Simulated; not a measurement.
**Ti2C: under pressure**

This session takes Ti2C and sets out to follow cell and modes under pressure.

Program: an electronic-structure code. Level of theory: DFT LDA, scalar-relativistic, plane waves, PAW. These are calculated values, not measurements.

1 further run of the same task is left out (set aside as unsound or not needed).

## (1) The system as given

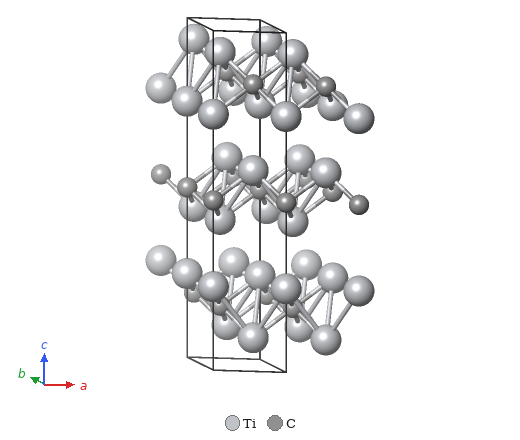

Start, viewed slightly off an axis; titanium light grey, carbon grey. 2×2×1 cells are drawn. The cell drawn here is the conventional one.

As a file:

```
CELL_PARAMETERS angstrom
1.51388 0.87404 4.73231
-1.51388 0.87404 4.73231
0.00000 -1.74807 4.73231
ATOMIC_POSITIONS crystal
Ti 0.24618 0.24618 0.24618
Ti 0.75382 0.75382 0.75382
C 0.50000 0.50000 0.50000
```

It goes back to an entry of the Materials Project, which need not be the stable form.

This cell was relaxed beforehand with the same method: volume 12.52 Å³/atom, gap on the mesh none (metal).

## (2) The cell under 8 GPa

At a set pressure the run lowers the enthalpy E + PV, so the energy alone may rise along the way.

input.yaml

```yaml
crystal:
  lattice:
    - [1.5138770307, 0.8740373112, 4.7323135373]
    - [-1.5138770307, 0.8740373112, 4.7323135373]
    - [0.0, -1.7480746224, 4.7323135373]
  atoms:
    - { symbol: Ti, position: [0.2461770304, 0.2461770304, 0.2461770304] }
    - { symbol: Ti, position: [0.7538229696, 0.7538229696, 0.7538229696] }
    - { symbol: C, position: [0.5, 0.5, 0.5] }
basis:
  ecutwfc: 420
kpoints:
  mp_grid: { grid: [18, 18, 18] }
hamiltonian:
  xc: lda
scf:
  occupations: { method: fermi_dirac, width: 0.15 }
output:
  forces: true
  stress: true
  eigenvalues: true
relax:
  adjacent_minimum: "off"
  f_tol: 0.001
  max_steps: 60
  cell: { stress_tol: 0.02, p_target: 8.0 }
```

Command:

```bash
> dft run input.yaml --threads 1 --pin off --max-ram 3072MiB --backend cpu --events-out ev --progress --plain --runs-dir out
```

The log of the run:

```text
Warning: RAYON_NUM_THREADS=1 ignored (pool sized by the plan → 1); use --threads N
basis.fft_grid_basis auto: the FFT boxes are laid along the combinations [[1, 0, -1], [0, 1, -1], [0, 0, 1]] of the cell's own vectors, 3.028, 3.028 and 5.045 Å long. The dense box has 24×24×36 points. Along the cell's own vectors, as sized, it would have 36×36×36, 2.25 times as many. Of the 12 symmetry operations that the crystal satisfies within crystal.symmetry.tolerance (time reversal apart; of a slab, those that keep its plane) the dense box along the cell's own vectors carries 12, and the one as laid loses 8 of those. basis.fft_grid_basis: typed keeps the cell's own vectors: state it where this run's energies or levels are differenced outside the engine with another run's, or held beside a run that keeps those vectors.
band count auto-derived: 19 (N_el = 28.0; filled up to band 14; 18 by the electrons, moments and atoms)
Engine: dft, x86_64-unknown-linux-gnu
Pseudopotentials: kind: paw
Pseudopotential: Ti, paw, valence charge 12, recommended cutoff 420 eV (normal), Ti.paw
Pseudopotential: C, paw, valence charge 4, recommended cutoff 420 eV (normal), C.paw
Functional definition: SPW92
  exchange = slater_x
  correlation = pw_c
Crystal: 3 atoms, lattice volume = 37.570 Å³
Basis set: ecut = 420 eV, 717 PW (Γ), FFT grids on a1−a3, a2−a3, a3
Bands: 19, of which v1, the nominal top of the filled ones, is band 14 counted from 1 (13 counted from 0)
Symmetry: 12 space group operations
Space group: R-3m (ITA 166), of the structure as read, at distance tolerance 3.3e-5 Å
k-points: 580 of 5832
Non-local potential: Ti, projectors of the file, l = 0: 3, l = 1: 2, l = 2: 3, l = 3: 1
Non-local potential: C, projectors of the file, l = 0: 2, l = 1: 2, l = 2: 1
PAW form: soft (Blöchl's): semilocal exchange-correlation on the pseudo side does not see the compensation charge
PAW frozen core: Ti, regenerated for the run's functional, and the local potential with it (the file was generated under x = pbe(κ = 0.804, μ = 0.2195149727645171), c = pbe(β = 0.06672455060314922))
PAW frozen core: C, regenerated for the run's functional, and the local potential with it (the file was generated under x = pbe(κ = 0.804, μ = 0.2195149727645171), c = pbe(β = 0.06672455060314922))
PAW one-centre angular grid: Ti, 590 points (default); XC on 64 Gauss nodes
PAW one-centre angular grid: C, 110 points (default); XC on 64 Gauss nodes
Initial density: superposition of atomic densities (neutral atoms: chi_scale 0, normalization atom), corrected by the library's trained network
Initial wavefunctions: pseudopotential atomic-orbital guess
Functional: x = slater, c = lda
SCF iter   1: F=—  HF=-5145.808171 eV  |F-HF|=—  |Δ(HF+E_count)|=         —  Δρ=8.29e-3  dr2=1.88e-2  ethr=1.77e-3  ⟨swp⟩=4.4  Hψ=47297  notcnv=0
preconditioner: auto → Kerker (q_TF=auto, 2.598 Å⁻¹)  [metal: Δε(μ)=0.003 eV  Ē_g=5.779 eV  σ=0.150 eV  W_gap=0.00  n_scr=14 (ndim 8)  ℏωp=21.0 eV  f_vac=0.000  D(μ)=1.73/eV (n_scr^D=16)]
SCF iter   2: F=—  HF=-5145.804503 eV  |F-HF|=—  |Δ(HF+E_count)|=   3.67e-3  Δρ=4.67e-3  dr2=7.77e-3  ethr=6.73e-5  ⟨swp⟩=1.0  Hψ=15661  notcnv=0
SCF iter   3: F=—  HF=-5145.802731 eV  |F-HF|=—  |Δ(HF+E_count)|=   1.77e-3  Δρ=7.05e-4  dr2=3.99e-4  ethr=2.78e-5  ⟨swp⟩=2.2  Hψ=12971  notcnv=0
SCF iter   4: F=—  HF=-5145.802643 eV  |F-HF|=—  |Δ(HF+E_count)|=   8.80e-5  Δρ=2.54e-4  dr2=2.87e-5  ethr=1.43e-6  ⟨swp⟩=2.0  Hψ=13882  notcnv=0
SCF iter   5: F=—  HF=-5145.802635 eV  |F-HF|=—  |Δ(HF+E_count)|=   8.06e-6  Δρ=7.55e-5  dr2=3.39e-6  ethr=1.03e-7  ⟨swp⟩=2.0  Hψ=14639  notcnv=0
SCF iter   6: F=-5145.802634 eV  HF=-5145.802634 eV  |F-HF|=3.44e-8  |Δ(HF+E_count)|=   6.80e-7  Δρ=1.74e-5  dr2=9.10e-8  ethr=3.57e-10  ⟨swp⟩=3.0  Hψ=42683  notcnv=0
SCF 1 converged in 6 iterations: F = -5145.802634 eV  dr2 = 9.10e-8
relax step   1: F+E_penalty+E_count = -5145.80263404 eV  Δ(F+E_penalty+E_count) = +0.000e0 eV  max|allowed force component| = 2.369e-5 eV/Å  Δτ_max = 0.0000 Å  P = +0.006 GPa  Ω = 37.570 Å³  (6 SCF iters, dr2 threshold 1.00e-7 eV, accepted)
Crystal: 3 atoms, lattice volume = 34.348 Å³
Basis set: ecut = 420 eV, 651 PW (Γ), FFT grids on a1−a3, a2−a3, a3
Initial density: handed on by an earlier stage of this run
Initial wavefunctions: those handed on with the density
iter 1 solved again at ethr=2.02e-4 eV; its pass at ethr=3.10e-3 eV (dr2=5.65e-2 eV) is discarded
SCF iter   1: F=—  HF=-5145.646303 eV  |F-HF|=—  |Δ(HF+E_count)|=         —  Δρ=1.02e-2  dr2=5.73e-2  ethr=2.02e-4  ⟨swp⟩=1.0  Hψ=69335  notcnv=0
preconditioner: auto → Kerker (q_TF=auto, 2.637 Å⁻¹)  [metal: Δε(μ)=0.006 eV  Ē_g=6.006 eV  σ=0.150 eV  W_gap=0.01  n_scr=14 (ndim 8)  ℏωp=21.9 eV  f_vac=0.000  D(μ)=1.49/eV (n_scr^D=16)]
SCF iter   2: F=—  HF=-5145.636284 eV  |F-HF|=—  |Δ(HF+E_count)|=   1.00e-2  Δρ=5.63e-3  dr2=2.43e-2  ethr=2.02e-4  ⟨swp⟩=1.2  Hψ=11123  notcnv=0
SCF iter   3: F=—  HF=-5145.629958 eV  |F-HF|=—  |Δ(HF+E_count)|=   6.33e-3  Δρ=1.14e-3  dr2=8.18e-4  ethr=8.69e-5  ⟨swp⟩=2.0  Hψ=13805  notcnv=0
SCF iter   4: F=—  HF=-5145.629699 eV  |F-HF|=—  |Δ(HF+E_count)|=   2.60e-4  Δρ=3.82e-4  dr2=6.04e-5  ethr=2.92e-6  ⟨swp⟩=2.0  Hψ=14559  notcnv=0
SCF iter   5: F=—  HF=-5145.629684 eV  |F-HF|=—  |Δ(HF+E_count)|=   1.49e-5  Δρ=7.39e-5  dr2=1.75e-6  ethr=2.16e-7  ⟨swp⟩=2.0  Hψ=14533  notcnv=0
SCF iter   6: F=-5145.629683 eV  HF=-5145.629683 eV  |F-HF|=3.03e-8  |Δ(HF+E_count)|=   2.91e-7  Δρ=1.56e-5  dr2=8.85e-8  ethr=1.07e-9  ⟨swp⟩=5.3  Hψ=49575  notcnv=0
SCF 2 converged in 6 iterations: F = -5145.629683 eV  dr2 = 8.85e-8
relax step   2: F+E_penalty+E_count = -5145.62968331 eV  Δ(F+E_penalty+E_count) = +1.730e-1 eV  max|allowed force component| = 6.968e-1 eV/Å  Δτ_max = 0.0760 Å  P = +13.634 GPa  Ω = 34.348 Å³  energy of the carried Pulay correction = +4.208e-3 eV  (6 SCF iters, dr2 threshold 3.00e-7 eV, rejected (line search))
Crystal: 3 atoms, lattice volume = 36.066 Å³
Basis set: ecut = 420 eV, 675 PW (Γ), FFT grids on a1−a3, a2−a3, a3
iter 1 solved again at ethr=1.28e-4 eV; its pass at ethr=3.10e-3 eV (dr2=3.59e-2 eV) is discarded
SCF iter   1: F=—  HF=-5145.782376 eV  |F-HF|=—  |Δ(HF+E_count)|=         —  Δρ=6.87e-3  dr2=3.59e-2  ethr=1.28e-4  ⟨swp⟩=1.0  Hψ=74710  notcnv=0
preconditioner: auto → Kerker (q_TF=auto, 2.616 Å⁻¹)  [metal: Δε(μ)=0.004 eV  Ē_g=5.901 eV  σ=0.150 eV  W_gap=0.01  n_scr=14 (ndim 8)  ℏωp=21.4 eV  f_vac=0.000  D(μ)=1.62/eV (n_scr^D=16)]
SCF iter   2: F=—  HF=-5145.776873 eV  |F-HF|=—  |Δ(HF+E_count)|=   5.50e-3  Δρ=3.90e-3  dr2=1.47e-2  ethr=1.28e-4  ⟨swp⟩=1.0  Hψ=11020  notcnv=0
SCF iter   3: F=—  HF=-5145.773054 eV  |F-HF|=—  |Δ(HF+E_count)|=   3.82e-3  Δρ=6.89e-4  dr2=4.22e-4  ethr=5.25e-5  ⟨swp⟩=2.0  Hψ=13803  notcnv=0
SCF iter   4: F=—  HF=-5145.772923 eV  |F-HF|=—  |Δ(HF+E_count)|=   1.31e-4  Δρ=1.94e-4  dr2=1.28e-5  ethr=1.51e-6  ⟨swp⟩=2.0  Hψ=14592  notcnv=0
SCF iter   5: F=—  HF=-5145.772919 eV  |F-HF|=—  |Δ(HF+E_count)|=   3.94e-6  Δρ=6.84e-5  dr2=1.73e-6  ethr=4.57e-8  ⟨swp⟩=2.6  Hψ=20607  notcnv=0
SCF iter   6: F=—  HF=-5145.772919 eV  |F-HF|=—  |Δ(HF+E_count)|=   6.71e-7  Δρ=1.48e-5  dr2=9.33e-8  ethr=6.18e-9  ⟨swp⟩=2.0  Hψ=14521  notcnv=0
SCF iter   7: F=—  HF=-5145.772919 eV  |F-HF|=—  |Δ(HF+E_count)|=   1.94e-8  Δρ=3.52e-6  dr2=4.21e-9  ethr=3.33e-10  ⟨swp⟩=2.1  Hψ=13221  notcnv=0
SCF iter   8: F=—  HF=-5145.772919 eV  |F-HF|=—  |Δ(HF+E_count)|=   1.19e-9  Δρ=7.37e-7  dr2=1.36e-10  ethr=1.50e-11  ⟨swp⟩=2.7  Hψ=17482  notcnv=0
SCF iter   9: F=—  HF=-5145.772919 eV  |F-HF|=—  |Δ(HF+E_count)|=  2.82e-11  Δρ=1.86e-7  dr2=1.15e-11  ethr=1.00e-12  ⟨swp⟩=2.9  Hψ=18779  notcnv=0
SCF iter  10: F=-5145.772919 eV  HF=-5145.772919 eV  |F-HF|=9.09e-13  |Δ(HF+E_count)|=  5.46e-12  Δρ=3.86e-8  dr2=3.86e-13  ethr=1.00e-12  ⟨swp⟩=4.8  Hψ=39767  notcnv=0
the search or the solves at the SCF's close seem to have found levels that the self-consistency loop had missed (the run counts 1). By its estimate they hold under 1e-12 electrons; where the run keeps them, the occupations were computed again with them
SCF 3 converged in 10 iterations: F = -5145.772919 eV  dr2 = 3.86e-13
relax step   3: F+E_penalty+E_count = -5145.77291861 eV  Δ(F+E_penalty+E_count) = +2.972e-2 eV  max|allowed force component| = 1.213e-1 eV/Å  Δτ_max = 0.0272 Å  P = +6.302 GPa  Ω = 36.066 Å³  energy of the carried Pulay correction = +1.925e-3 eV  (10 SCF iters, accepted)
[... 12 lines left out ...]
relax step   4: F+E_penalty+E_count = -5145.76319273 eV  Δ(F+E_penalty+E_count) = +9.726e-3 eV  max|allowed force component| = 4.265e-2 eV/Å  Δτ_max = 0.0003 Å  P = +7.828 GPa  Ω = 35.837 Å³  energy of the carried Pulay correction = +2.226e-3 eV  (6 SCF iters, dr2 threshold 3.00e-7 eV, accepted)
[... 11 lines left out ...]
relax step   5: F+E_penalty+E_count = -5145.76339618 eV  Δ(F+E_penalty+E_count) = -2.035e-4 eV  max|allowed force component| = 3.690e-4 eV/Å  Δτ_max = 0.0019 Å  P = +8.001 GPa  Ω = 35.840 Å³  energy of the carried Pulay correction = +2.223e-3 eV  (6 SCF iters, dr2 threshold 1.14e-7 eV, accepted)
[... 17 lines left out ...]
relax step   6: F+E_penalty+E_count = -5145.76163193 eV  Δ(F+E_penalty+E_count) = +1.764e-3 eV  max|allowed force component| = 2.133e-4 eV/Å  Δτ_max = 0.0000 Å  P = +7.923 GPa  Ω = 35.840 Å³  stress off target by 8.12e-2 GPa  SCF on the basis re-selected at this cell (its energy is not comparable with the rows above)  (9 SCF iters)
[... 13 lines left out ...]
relax step   7: F+E_penalty+E_count = -5145.76094075 eV  Δ(F+E_penalty+E_count) = +6.912e-4 eV  max|allowed force component| = 3.520e-5 eV/Å  Δτ_max = 0.0002 Å  P = +8.000 GPa  Ω = 35.826 Å³  energy of the carried Pulay correction = +1.874e-5 eV  (6 SCF iters, dr2 threshold 1.65e-8 eV, accepted)
iter 1 solved again at ethr=1.56e-9 eV; its pass at ethr=3.10e-3 eV (dr2=4.38e-7 eV) is discarded
SCF iter   1: F=—  HF=-5145.760923 eV  |F-HF|=—  |Δ(HF+E_count)|=         —  Δρ=1.35e-6  dr2=1.34e-10  ethr=1.56e-9  ⟨swp⟩=3.1  Hψ=77989  notcnv=0
SCF iter   2: F=—  HF=-5145.760923 eV  |F-HF|=—  |Δ(HF+E_count)|=   1.19e-8  Δρ=7.06e-7  dr2=3.00e-11  ethr=1.00e-12  ⟨swp⟩=2.2  Hψ=18573  notcnv=0
iter 3 did not close the SCF: its close was put off for the readings that it lacked (scf_convergence_deferred on its scf_iter line)
SCF iter   3: F=-5145.760923 eV  HF=-5145.760923 eV  |F-HF|=1.82e-12  |Δ(HF+E_count)|=  1.64e-11  Δρ=8.25e-8  dr2=9.20e-13  ethr=1.00e-12  ⟨swp⟩=1.0  Hψ=11020  notcnv=0
iter 4 did not close the SCF: its close was put off for the readings that it lacked (scf_convergence_deferred on its scf_iter line)
SCF iter   4: F=-5145.760923 eV  HF=-5145.760923 eV  |F-HF|=9.09e-13  |Δ(HF+E_count)|=  1.82e-12  Δρ=2.74e-8  dr2=1.81e-13  ethr=1.00e-12  ⟨swp⟩=1.0  Hψ=11020  notcnv=0
iter 5 did not close the SCF: its close was put off for the readings that it lacked (scf_convergence_deferred on its scf_iter line)
SCF iter   5: F=-5145.760923 eV  HF=-5145.760923 eV  |F-HF|=9.09e-13  |Δ(HF+E_count)|=  9.09e-13  Δρ=5.11e-9  dr2=8.59e-15  ethr=1.00e-12  ⟨swp⟩=1.0  Hψ=11020  notcnv=0
iter 6 did not close the SCF: its close was put off for the readings that it lacked (scf_convergence_deferred on its scf_iter line)
SCF iter   6: F=-5145.760923 eV  HF=-5145.760923 eV  |F-HF|=0.00e0  |Δ(HF+E_count)|=  9.09e-13  Δρ=2.85e-9  dr2=4.72e-15  ethr=1.00e-12  ⟨swp⟩=1.0  Hψ=11020  notcnv=0
SCF iter   7: F=-5145.760923 eV  HF=-5145.760923 eV  |F-HF|=1.82e-12  |Δ(HF+E_count)|=  9.09e-13  Δρ=5.41e-10  dr2=7.05e-17  ethr=1.00e-12  ⟨swp⟩=2.0  Hψ=26371  notcnv=0
SCF 8 converged in 7 iterations: F = -5145.760923 eV  dr2 = 7.05e-17
relax step   8: F+E_penalty+E_count = -5145.76092271 eV  Δ(F+E_penalty+E_count) = +1.805e-5 eV  max|allowed force component| = 3.477e-5 eV/Å  Δτ_max = 0.0000 Å  P = +7.999 GPa  Ω = 35.826 Å³  stress off target by 1.24e-3 GPa  SCF on the basis re-selected at this cell (its energy is not comparable with the rows above)  (7 SCF iters)
basis re-selected at this cell: Δ(F+E_penalty+E_count) = +1.805e-5 eV, ΔP = -0.000 GPa vs the last step (what re-selecting the basis moved, of the pressure what is left beyond the Pulay correction that the steps carried, after the strain that the cell walked since its last selection, with what the two solves' SCF thresholds leave and, on support functions, any second-order correction that the steps lacked; it is no measure of the basis error at this ecutwfc). This SCF's stress stands 1.24e-3 GPa from its target on what of the cell is left free (relax.cell.stress_tol is 2.00e-2 GPa) and its largest allowed force component is 3.48e-5 eV/Å (relax.f_tol is 1.00e-3 eV/Å): within both
SCF converged after 7 iterations
Free energy (F): -5145.760923 eV
Harris-Foulkes:  -5145.760923 eV  (|F-HF|=1.82e-12)
Internal energy: -5145.635879 eV  (E = F + TS)
E sigma→0 (E₀):  -5145.698401 eV
Entropy (-TS):   -0.125044 eV (-41.681 meV/atom)
Fermi energy:    14.531186 eV
--- Per-component energies (eV) ---
  E_band       = -249.776744
  E_kinetic    = 642.133395
  E_local      = -1628.357398  (includes V_loc(G=0)·N_el)
  E_nonlocal   = 49.535540
  E_hartree    = 672.364235
  E_xc         = -245.103949
  E_vxc        = -307.932319  (∫ρ·V_xc dr)
  E_paw        = -2089.116495  (= ΣΔE_a)
  E_vpaw       = -349.884645  (= ΣTr[D̂ρ^β])
  E_aug_tail   = 0.000213  (compensation charges beyond the density's cutoff)
  E_ewald      = -2547.806153
  E_core_change = 0.714733  (= ΣΔE_core)
  E_smearing   = -0.125044  (= −TS)
  E_closure    = 0.000000  (closes the sum)
  Σ components = -5145.760923   (vs F -5145.760923, Δ=0.00e0)
--- Forces (eV/Å), atoms counted from 1 ---
  atom   1  Ti    -0.00000000    -0.00000000     0.00003477
  atom   2  Ti     0.00000000     0.00000000    -0.00003477
  atom   3  C      0.00000000     0.00000000     0.00000000
  max |Σ_I F_I| component: 3.37e-29 eV/Å
--- Stress (GPa, compression-positive) ---
        7.998764       0.000000       0.000000
        0.000000       7.998764      -0.000000
        0.000000      -0.000000       8.000125
  P = ⅓ Tr σ = 7.9992 GPa (79.992 kbar)
--- Band table (eV; the first three rows and the last of 580) ---
  k-point 0: bands = ["-41.3351", "-41.1812", "-18.3438", "-17.6619", "-17.6619", "-17.5588", "-17.5588", "-17.5487", "3.1792", "9.4746", "11.9499", "11.9499", "12.8251", "15.0759", "15.0759", "15.6615", "16.7551", "16.7551", "17.9516"]
  k-point 1: bands = ["-41.3320", "-41.1803", "-18.3359", "-17.6759", "-17.6648", "-17.5743", "-17.5625", "-17.5523", "3.2294", "9.5375", "11.7413", "11.9650", "12.9783", "15.0183", "15.1131", "15.6874", "16.6025", "16.7622", "17.9401"]
  k-point 2: bands = ["-41.3227", "-41.1778", "-18.3127", "-17.7159", "-17.6732", "-17.6185", "-17.5733", "-17.5635", "3.3737", "9.7196", "11.3532", "12.0051", "13.1898", "14.8529", "15.2220", "15.7639", "16.2471", "16.7962", "17.9045"]
  k-point 579: bands = ["-41.2775", "-41.2398", "-18.0436", "-17.8676", "-17.6179", "-17.6179", "-17.6036", "-17.6036", "3.5461", "8.7139", "12.1632", "12.1632", "13.9304", "14.5062", "15.5037", "15.5037", "16.6012", "16.6012", "16.7243"]
--- Relaxed structure (6 steps of the walk, 5 accepted, 2 SCFs on fresh bases) ---
  F+E_penalty+E_count = -5145.76092271 eV   max|allowed force component| = 3.477e-5 eV/Å   (the final SCF, on the basis selected at the relaxed cell)
  cell:  # Å, volume = 35.8256 Å³
    - [1.4943284989080878, 0.8627509611023142, 4.631381709005524]
    - [-1.4943284989080878, 0.8627509611023142, 4.631381709005524]
    - [8.316489694273996e-35, -1.7255019222046277, 4.631381709005524]
  atoms:
    - { symbol: Ti, position: [0.24795312623933083, 0.24795312623933083, 0.24795312623933083] }
    - { symbol: Ti, position: [0.7520468737606694, 0.7520468737606694, 0.7520468737606693] }
    - { symbol: C, position: [0.5000000000000001, 0.5000000000000001, 0.5000000000000001] }
```

Wall time 4.5 min (1 thread of AMD EPYC 7R43 (Zen 3), shared host); peak memory 0.68 GiB.

Step by step:

| step | energy from step 1 (eV/cell) | largest force component (eV/Å) | pressure (GPa) | volume (Å³) |
| --- | --- | --- | --- | --- |
| 1 | 0.0000 | 0.0000 | 0.01 | 37.57 |
| 2 | 0.1730 | 0.6968 | 13.63 | 34.35 |
| 3 | 0.0297 | 0.1213 | 6.30 | 36.07 |
| 4 | 0.0394 | 0.0426 | 7.83 | 35.84 |
| 5 | 0.0392 | 0.0004 | 8.00 | 35.84 |
| 6 | 0.0410 | 0.0002 | 7.92 | 35.84 |
| 7 | 0.0417 | 0.0000 | 8.00 | 35.83 |
| 8 | 0.0417 | 0.0000 | 8.00 | 35.83 |

Step 1 is the start. Steps 6, 8 each repeat the geometry before them on a plane-wave basis chosen anew, so the energy can jump there without any move. Step 2 was tried and not accepted.

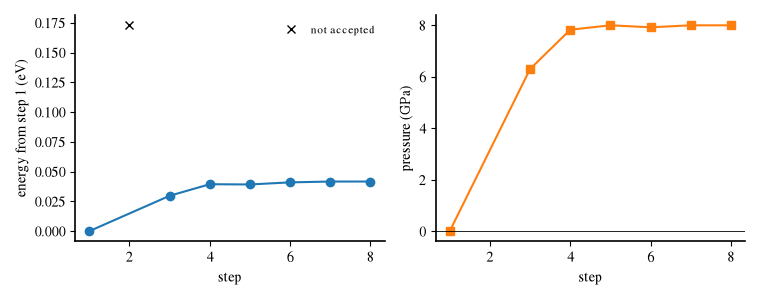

Energy and pressure along the relaxation.

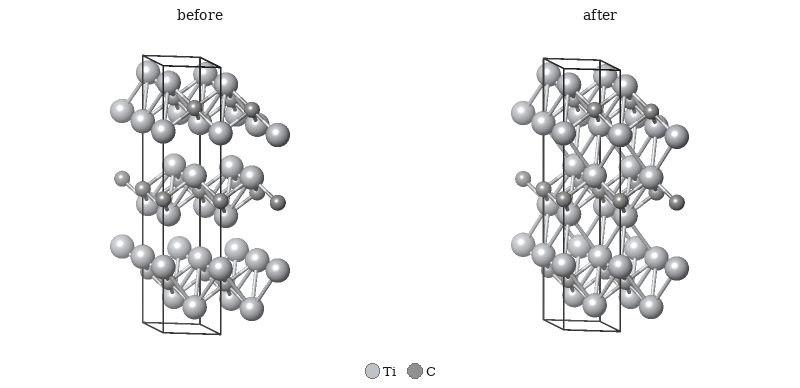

Before and after, at one scale.

Lengths and angles in the start's conventional setting:

«Before» is this run's own start.

|  | before | after | change |
| --- | --- | --- | --- |
| a (Å) | 3.028 | 2.989 | -1.3 % |
| b (Å) | 3.028 | 2.989 | -1.3 % |
| c (Å) | 14.197 | 13.894 | -2.1 % |
| volume (Å³/atom) | 12.52 | 11.94 | -4.6 % |
| shortest distance (Å) | 2.081 | 2.062 | -0.9 % |
| space group (0.01 Å) | R-3m | R-3m | same |

The run keeps the 12 symmetry operations of the start, so it could not have lowered the symmetry.

[end of part 1 of 4]
